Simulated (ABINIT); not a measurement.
# KBr (Pm-3m): G0W0 in ABINIT against the bands in the screening, part 2 of 2

How does the gap of KBr (Pm-3m) converge in the bands in the screening?

ABINIT 10.8.3; LDA and many-body steps on it, plane waves. Known limits of the many-body steps: not at the basis limit; no spin-orbit coupling; coarse k mesh.

So far. Step 2 (Screening, 2×2×2 mesh, 16 bands, screening to 106.1 eV): Local fields lower ε∞ by 11 %. On a Γ-centred mesh this coarse the value itself is usually too large, while a short band sum pulls it down. Step 3 (16 bands): The gap on the mesh goes from 3.47 eV to 6.09 eV, a correction of +2.62 eV.

### Step 5. 35 bands

This step: G0W0 on LDA, plane waves, norm-conserving pseudopotentials.

The input, run.abi:

```
acell 3*1.0 Angstrom
rprim 
  4.043499000000 0.000000000000 0.000000000000
  0.000000000000 4.043499000000 0.000000000000
  0.000000000000 0.000000000000 4.043499000000
ntypat 2
znucl 19 35
natom 2
typat 1 2
xred 
  0.000000000000 0.000000000000 0.000000000000
  0.500000000000 0.500000000000 0.500000000000
pp_dirpath "pseudos"
pseudos "K.upf, Br.upf"
ecut 32
ngkpt 2 2 2
nshiftk 1
shiftk 0 0 0
kptopt 1
chksymbreak 0
istwfk *1
occopt 1
irdwfk 1
optdriver 4
nband 35
gwcalctyp 0
ecutsigx 32
symsigma 1
nkptgw 2
kptgw 
  0.5000000000 0.5000000000 0.0000000000
  0.0000000000 0.0000000000 0.0000000000
bdgw 
  6 10
  6 11
ecuteps 3.9
irdscr 1
ppmodel 1
indata_prefix "in"
outdata_prefix "out"
tmpdata_prefix "tmp"
```

Run with:

```bash
> OMP_NUM_THREADS=1 mpirun -n 4 abinit run.abi > log
```

Log:

```text
.Version 10.8.3 of ABINIT. v10.8.2 released Aug 2026.

 Symmetries : space group Pm -3 m (#221); Bravais cP (primitive cubic)
[... echo of the input left out ...]
== DATASET  1 ==================================================================
-   mpi_nproc: 4, omp_nthreads: 1 (-1 if OMP is not activated)

--- !DatasetInfo
iteration_state: {dtset: 1, }
dimensions: {natom: 2, nkpt: 4, mband: 35, nsppol: 1, nspinor: 1, nspden: 1, mpw: 3900, }
cutoff_energies: {ecut:  32.0, pawecutdg:  -1.0, }
electrons: {nelect:   1.60000000E+01, charge:   0.00000000E+00, occopt:   1.00000000E+00, tsmear:   1.00000000E-02, }

 SIGMA: Calculation of the GW corrections

 Based on a program developped by R.W. Godby, V. Olevano, G. Onida, and L. Reining.
 Incorporated in ABINIT by V. Olevano, G.-M. Rignanese, and M. Torrent.
.Using double precision arithmetic ; gwpc =  8

[... cell and pseudopotentials left out ...]
--------------------------------------------------------------------------------

 ==== K-mesh for the wavefunctions ====
 Number of points in the irreducible wedge :     4
[... list of points left out ...]
 Together with 48 symmetry operations and time-reversal symmetry
 yields     8 points in the full Brillouin Zone.

 ==== Q-mesh for screening function ====
 Number of points in the irreducible wedge :     4
[... list of points left out ...]
 Together with 48 symmetry operations and time-reversal symmetry
 yields     8 points in the full Brillouin Zone.

 vcoul_init : cutoff-mode = AUXILIARY_FUNCTION
 q-points for optical limit:   1
     1)      0.000010    0.000020    0.000030
 setmesh: FFT mesh size selected  =    40x   40x   40
          total number of points  =        64000

 Number of electrons calculated from density =   16.0000; Expected =   16.0000
[...]
number of omega for Sigma on real axis              0
 max omega for Sigma on real axis  [eV]           0.00
 zcut for avoiding poles [eV]                     0.10

 EPSILON^-1 parameters (SCR file):
 dimension of the eps^-1 matrix on file            171
 dimension of the eps^-1 matrix used               171
 number of plane-waves for wavefunctions          3887
 number of bands                                    35
 number of q-points in IBZ                           4
 number of frequencies                               2
 number of real frequencies                          1
 number of imag frequencies                          1

 matrix elements of self-energy operator (all in [eV])

 Perturbative Calculation

--- !SelfEnergy_ee
iteration_state: {dtset: 1, }
kpoint     : [   0.500,    0.500,    0.000, ]
spin       : 1
KS_gap     :    4.912
QP_gap     :    7.277
Delta_QP_KS:    2.365
data: !SigmaeeData |
     Band     E0 <VxcDFT>   SigX SigC(E0)      Z dSigC/dE  Sig(E)    E-E0       E
        6  -0.485 -11.786 -15.596   2.557   0.831  -0.204 -12.827  -1.041  -1.526
        7  -0.485 -11.786 -15.596   2.557   0.831  -0.204 -12.827  -1.041  -1.526
        8   0.934 -12.877 -16.623   2.715   0.811  -0.233 -13.713  -0.836   0.098
[...]
--- !SelfEnergy_ee
iteration_state: {dtset: 1, }
kpoint     : [   0.000,    0.000,    0.000, ]
spin       : 1
KS_gap     :    3.741
QP_gap     :    6.003
Delta_QP_KS:    2.262
data: !SigmaeeData |
     Band     E0 <VxcDFT>   SigX SigC(E0)      Z dSigC/dE  Sig(E)    E-E0       E
[...]
10   6.528  -8.328  -3.363  -2.842   0.848  -0.179  -6.527   1.802   8.329
       11   6.528  -8.328  -3.363  -2.842   0.848  -0.179  -6.527   1.802   8.329

== END DATASET(S) ==============================================================
================================================================================

 -outvars: echo values of variables after computation  --------
           etotal      0.0000000000E+00
            nband          35
             nkpt           4
          spgroup         221
 [... the other variables as echoed above ...]

 Calculation completed.
```

The job ended after 2.7 s (4 MPI ranks of Arm Neoverse V2, shared host; peak memory 0.13 GiB).

Numbers from this step:

```yaml
g0w0_gap_on_the_points_computed: 5.699 eV
starting_gap_on_the_mesh: 3.473 eV
k_of_the_valence_top: 0.5, 0.5, 0
k_of_the_conduction_bottom: 0, 0, 0
z_at_the_valence_top: 0.811
z_at_the_conduction_bottom: 0.848
least_direct_g0w0_gap_on_the_computed_points: 6.003 eV
```

Against the run before, the gap moves by −0.396 eV.

### Step 6. Screening, 2×2×2 mesh, 70 bands, screening to 106.1 eV

This step: RPA screening on LDA, plane waves, norm-conserving pseudopotentials.

run.abi: that of step 5 with these lines changed.

```diff
@@ -23,17 +23,8 @@
 irdwfk 1
-optdriver 4
-nband 35
-gwcalctyp 0
-ecutsigx 32
-symsigma 1
-nkptgw 2
-kptgw 
-  0.5000000000 0.5000000000 0.0000000000
-  0.0000000000 0.0000000000 0.0000000000
-bdgw 
-  6 10
-  6 11
+optdriver 3
+nband 70
 ecuteps 3.9
-irdscr 1
-ppmodel 1
+inclvkb 2
+awtr 1
+symchi 1
 indata_prefix "in"
```

Log:

```text
.Version 10.8.3 of ABINIT. v10.8.2 released Aug 2026.

 Symmetries : space group Pm -3 m (#221); Bravais cP (primitive cubic)
[... echo of the input left out ...]
== DATASET  1 ==================================================================
-   mpi_nproc: 4, omp_nthreads: 1 (-1 if OMP is not activated)

--- !DatasetInfo
iteration_state: {dtset: 1, }
dimensions: {natom: 2, nkpt: 4, mband: 70, nsppol: 1, nspinor: 1, nspden: 1, mpw: 3900, }
cutoff_energies: {ecut:  32.0, pawecutdg:  -1.0, }
[...]
--------------------------------------------------------------------------------
[... chi0 elements left out ...]
 For q-point:  0.000010 0.000020 0.000030
  dielectric constant =   3.7667
  dielectric constant without local fields =   4.4205

  Average fulfillment of the sum rule on Im[epsilon] for q-point    1 :     68.10  [%]
[... wings left out ...]
  q-point number  2        q = ( 0.500000, 0.000000, 0.000000) [r.l.u.]
--------------------------------------------------------------------------------
[... chi0 elements left out ...]
  Average fulfillment of the sum rule on Im[epsilon] for q-point    2 :     75.83  [%]

 [... 2 further q-points ...]
```

Wall time 3.1 s (4 MPI ranks); peak memory 0.38 GiB; 12 s of CPU time.

This step gave:

| Property | Result |
| --- | --- |
| ε∞ with local fields, on this mesh, along the program's q direction | 3.767 |
| the same without local fields | 4.420 |
| plasma frequency | 18.27 eV |
| plane waves in the screening matrix | 171 |

### Step 7. 70 bands

This step: G0W0 on LDA, plane waves, norm-conserving pseudopotentials.

run.abi: that of step 6 with these lines changed.

```diff
@@ -23,8 +23,17 @@
 irdwfk 1
-optdriver 3
-nband 70
+optdriver 4
+nband 35
+gwcalctyp 0
+ecutsigx 32
+symsigma 1
+nkptgw 2
+kptgw 
+  0.5000000000 0.5000000000 0.0000000000
+  0.0000000000 0.0000000000 0.0000000000
+bdgw 
+  6 10
+  6 11
 ecuteps 3.9
-inclvkb 2
-awtr 1
-symchi 1
+irdscr 1
+ppmodel 1
 indata_prefix "in"
```

Log:

```text
.Version 10.8.3 of ABINIT. v10.8.2 released Aug 2026.

 Symmetries : space group Pm -3 m (#221); Bravais cP (primitive cubic)
[... echo of the input left out ...]
== DATASET  1 ==================================================================
-   mpi_nproc: 4, omp_nthreads: 1 (-1 if OMP is not activated)

--- !DatasetInfo
iteration_state: {dtset: 1, }
dimensions: {natom: 2, nkpt: 4, mband: 35, nsppol: 1, nspinor: 1, nspden: 1, mpw: 3900, }
cutoff_energies: {ecut:  32.0, pawecutdg:  -1.0, }
[...]
Band     E0 <VxcDFT>   SigX SigC(E0)      Z dSigC/dE  Sig(E)    E-E0       E
[...]
10   6.528  -8.328  -3.363  -2.925   0.847  -0.181  -6.600   1.728   8.255
       11   6.528  -8.328  -3.363  -2.925   0.847  -0.181  -6.600   1.728   8.255

== END DATASET(S) ==============================================================
================================================================================

 -outvars: echo values of variables after computation  --------
           etotal      0.0000000000E+00
            nband          35
             nkpt           4
          spgroup         221
 [... the other variables as echoed above ...]

 Calculation completed.
```

Wall time 2.7 s (4 MPI ranks); peak memory 0.13 GiB.

This step gave:

```
G0W0 gap on the points computed              : 5.637 eV
starting gap on the mesh                     : 3.473 eV
k of the valence top                         : 0.5, 0.5, 0
k of the conduction bottom                   : 0, 0, 0
least direct G0W0 gap on the computed points : 5.942 eV
```

Against the run before, the gap moves by −0.062 eV.

### Step 8. The runs together

Times are wall times on 4 MPI ranks of Arm Neoverse V2, shared host, good to a factor of about two. A run's time includes the screening step that it read.

```
     run   mesh  bands  screening cutoff (eV)  DFT gap (eV)  gap on the mesh (eV)  direct (eV)  ε∞ used   time
16 bands  2×2×2     35                  106.1         3.473                 6.095        6.386     3.69  4.8 s
35 bands  2×2×2     35                  106.1         3.473                 5.699        6.003     3.76  5.2 s
70 bands  2×2×2     35                  106.1         3.473                 5.637        5.942     3.77  5.8 s
```

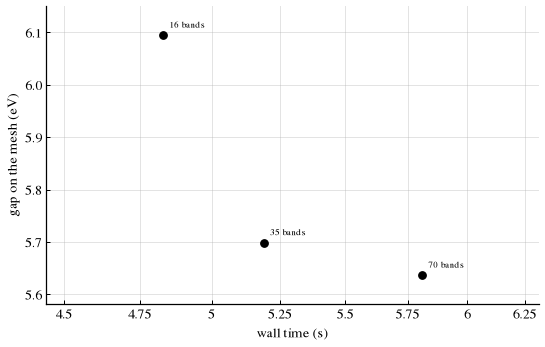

Result against wall time.

### Step 9. Outcome

```json
{"16 bands": "6.095 eV", "35 bands": "5.699 eV", "70 bands": "5.637 eV", "known limits": "not at the basis limit; no spin-orbit coupling; coarse k mesh"}
```

What this shows: The setting moved: bands in the screening. From 16 bands to 70 bands the gap moves by −0.46 eV. The last step still moves it by −0.062 eV. Bands and screening cutoff are coupled, so a series along one setting does not show full convergence. Bands and cutoff are finite, so the gap is not at the basis limit. The miss can reach some tenths of an eV and take either sign; the mesh is an error of its own. In the G0W0 runs levels were corrected at 2 k points alone, so a gap called «on the mesh» is the least over those, and an edge elsewhere would be missed. The 2×2×2 mesh is coarse for this cell, which bears on the long-range parts of exchange and screening. The many-body steps are scalar-relativistic: spin-orbit coupling is not in them.

[Paths, hosts, dates, memory and timing lines, banners, echoed tables and standing remarks are left out of the program output.]

[Logs are printed without paths, hosts, clocks, repeated set-up lines and the standing remarks that a program may print on its own settings, such as how far it seeks lower states.]

[Runs of the session that timed out or met a known fault of the program may be left out.]

[Hosts, paths, dates, database ids (printed as entryN), source tags and the programs' standing remarks are cut or masked in the printed files.]

[G0W0 gaps are taken among the corrected bands and points alone; a level outside them can change the order at an edge.]

[Where the unnamed code stands beside ABINIT at settings called matched, ABINIT's density can come from a denser mesh and the files from another edition; pairs whose starting gaps differed by over 0.03 eV were left out, so agreement reads better than it is.]
